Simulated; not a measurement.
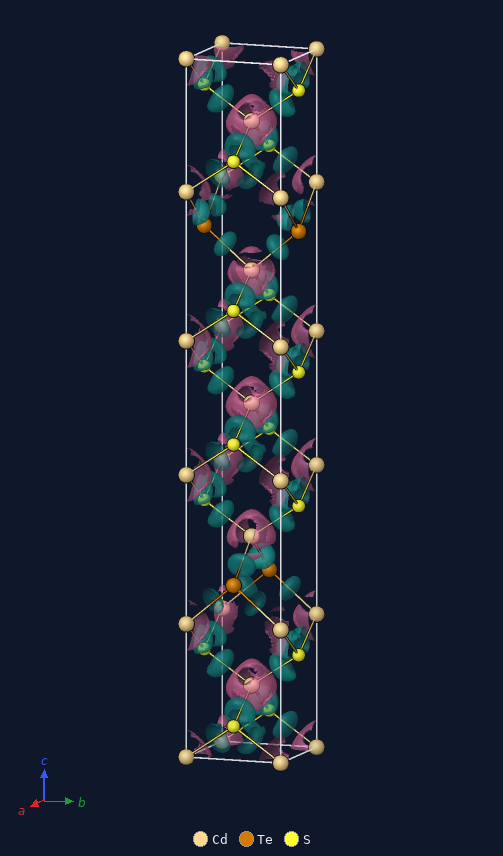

*Cd5TeS4. Deformation density (self-consistent density less superposed neutral spherical atoms): teal surfaces at +0.04 and pink ones at −0.04 e/Å³, in the conventional cell seen slightly off an axis (the regions close to the nuclei are left out). Cores are masked to 0.9 Å (Cd), 0.9 Å (Te) and 0.7 Å (S).*

Space group I-4m2. The cell comes from a database of computed structures, not from a measurement.

Level of theory: DFT PBE, scalar-relativistic, plane waves, PAW.

In a PAW calculation such maps are meaningful between the atoms, not at the nuclei.

**What does the deformation density say about the bonding?**

Cd–S (2.58 Å): Δρ is +0.05 e/Å³ at the midpoint. Cd–Te (2.80 Å): Δρ is +0.06 e/Å³ at the midpoint. Over the whole cell, outside the masked cores, the largest gain, 0.1 e/Å³, lies 0.9 Å from a sulfur nucleus, and the largest loss lies at the edge of the masked core of Cd. The rearranged charge, half the integral of |Δρ|, is about 0.22 e an atom. Bader charges: Cd +0.69 to +0.86, Te −0.52 and S −0.85 e.

Run time: 2.5 min on 2 threads of Arm Neoverse N1, on a shared host, peak memory 1 GiB.
